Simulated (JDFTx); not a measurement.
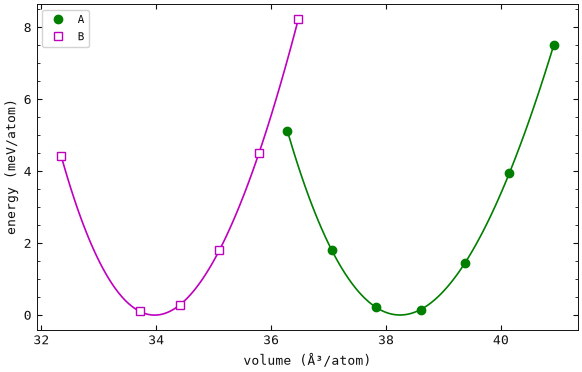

The figure compares two calculations of the energy against volume, each curve from its own zero. The first is for RbAu, space group Pm-3m (No. 221).

The cell holds 2 atoms.

How it was computed, with JDFTx 1.7.0 (patched build): plane-wave DFT, no spin polarisation; energies at scaled volumes of the given cell, shape and fractions fixed, counted from the fit's minimum, third-order Birch-Murnaghan fit. Level: r2SCAN.

k mesh 5×5×5; occupations Fermi–Dirac; smearing width 0.05 eV; potentials SG15 PBE 1.2; wave cutoff 1088 eV; density cutoff 8708 eV.

In the second, Rb is replaced by Cs on all its sites, which gives CsAu in the same structure. The second calculation uses k mesh 3×3×3.

**Which of A and B is the second calculation, and what did the change do?**

A. The equilibrium volume rises from 33.97 to 38.24 Å³/atom (+13 %) and the bulk modulus falls from 16.5 to 14.7 GPa (−11 %).

For RbAu, limits of the calculation: coarse mesh; metagga forces on grid; spin-orbit coupling left out, heavy elements.

For CsAu, limits of the calculation: coarse k mesh; metagga forces on grid; spin-orbit coupling left out, heavy elements.

V0 and the bulk modulus come from third-order Birch–Murnaghan fits.
